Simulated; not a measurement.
# Structure of MgSe

MgSe in the hexagonal space group P6₃mc, with a = 4.174 Å and c = 6.720 Å. The picture shows the structure after relaxing cell and atoms with LDA.

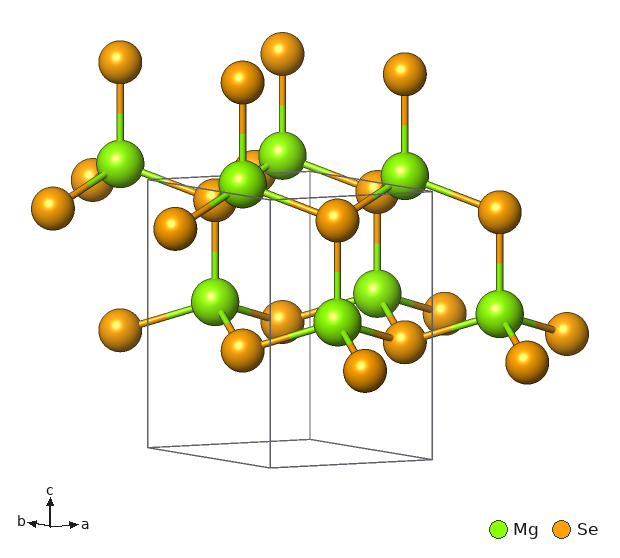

Thin lines mark the conventional cell. Atoms beyond the cell are drawn where they complete the neighbours of those inside.

**How many Se atoms surround each Mg, and how are they arranged?** Four Se, at the corners of a tetrahedron, 2.54–2.55 Å away.

**And seen from Se: to which atoms is it bound?** To four Mg.

**Which formula do these two numbers give?** Each Mg has 4 bonds to Se and each Se has 4 to Mg, so there is 4/4 = 1 Se for each Mg: MgSe.

This is not the usual form of MgSe, which has the space group Fm3̄m.

Cost of the run (cell relaxation, LDA, MgSe, 4 atoms, k-mesh 6×6×4, cutoff 1170.1 eV): 44 s of wall time on 4 threads of Arm Neoverse N1, shared host.
